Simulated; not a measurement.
In doubt: one-shot GW on d or f shells is unsure, so the values of those runs are not to be relied on.

A series of runs on GaCuSe2 (I-42d).

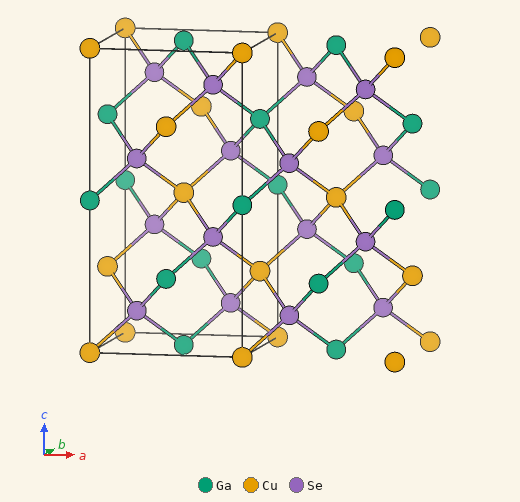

The structure (gallium teal, copper orange, selenium purple). Bonds to atoms that aren't drawn are left out. 2×1×1 conventional cells are drawn. Some periodic images of atoms are drawn too.

```
Ga Cu Se
1.0
    -2.80955    2.80955    5.51300
     2.80955   -2.80955    5.51300
     2.80955    2.80955   -5.51300
Ga Cu Se
2 2 4
Direct
  0.50000 0.50000 0.00000
  0.25000 0.75000 0.50000
  0.00000 0.00000 0.00000
  0.75000 0.25000 0.50000
  0.37500 0.37562 0.50062
  0.62438 0.12500 0.99938
  0.87500 0.87438 0.49938
  0.12562 0.62500 0.00062
```

The cell and positions come from the Crystallography Open Database and are kept as given unless a step says otherwise.

Gaps on one mesh (4×4×4 mesh, 726 empty bands, screening to 150 eV, PAW set soft_1 files) as the start is changed. Program: an electronic-structure code.

```
                         run  exact-exchange fraction  start gap (eV)  G0W0 gap (eV)
                         PBE                        0           0.232          0.694
PBE with 20 % exact exchange                      0.2           1.667          1.436
PBE with 50 % exact exchange                      0.5           4.045          2.332
PBE with 60 % exact exchange                      0.6           4.869          2.622
PBE with 75 % exact exchange                     0.75           6.122          3.046
```

Fit the last column against the exact-exchange fraction by a straight line and predict the withheld run, PBE with 5 % exact exchange (exact-exchange fraction = 0.05). How good is the prediction?

Least squares: the means are x = 0.41 and y = 2.026 eV; Σ(x − x̄)(y − ȳ) = 1.157 and Σ(x − x̄)² = 0.372, so the slope is 3.111.

G0W0: 0.750 +3.1113 x eV, with an r.m.s. residual of 0.043 eV. It predicts 0.906 eV; the run gave 0.915 eV, a miss of +0.009 eV, 0 % of the range of the series. The miss is well under the scatter of the fit, which is partly luck.

With all rows in place the slope between neighbours lies between +2.825 and +4.425, so the series is no line and its intercept is not to be trusted.

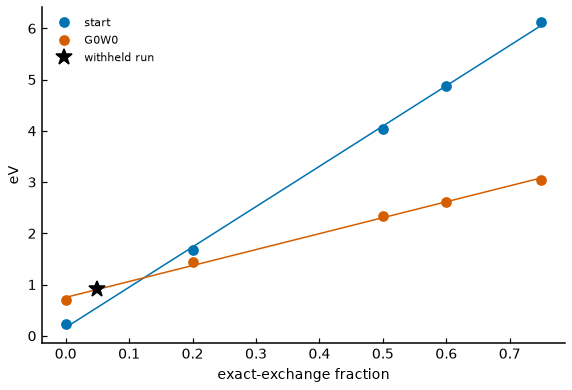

The fit and the withheld run.

The start's gap rises by 7.86 eV per unit and the G0W0 gap by 3.11 eV, 40 % of it: G0W0 removes part of the dependence on its start, not all.

Limits: not at the basis limit; mesh may overstate the screening; d shell near the gap, gap tends to lie low; no spin-orbit coupling; coarse k mesh.

Wall times in the study that this comes from, which may hold more runs than are used here (G0W0, GaCuSe2, 8 atoms, k-mesh 4×4×4, cutoff 420 eV, 726 empty bands, screening cutoff 150 eV, contour deformation), all on 1 × NVIDIA H100 80GB HBM3 (shared by up to 6 runs) with 2 threads of AMD EPYC 7R13 (Zen 3), shared host:

| level | runs | wall time |
| --- | --- | --- |
| PBE | 1 | 2.2 min |
| PBEh | 5 | 3.6 to 4.3 min each |

[Paths, hosts, dates, memory and timing lines, banners, echoed tables and standing remarks are left out of the program output.]

[Logs are printed without paths, hosts, clocks, repeated set-up lines and the standing remarks that a program may print on its own settings, such as how far it seeks lower states.]

[Runs of the session that timed out or met a known fault of the program may be left out.]

[Cells called generated may have been cut or substituted from an entry of the Crystallography Open Database or the Materials Project.]

[Hosts, paths, dates, database ids (printed as entryN), source tags and the programs' standing remarks are cut or masked in the printed files.]
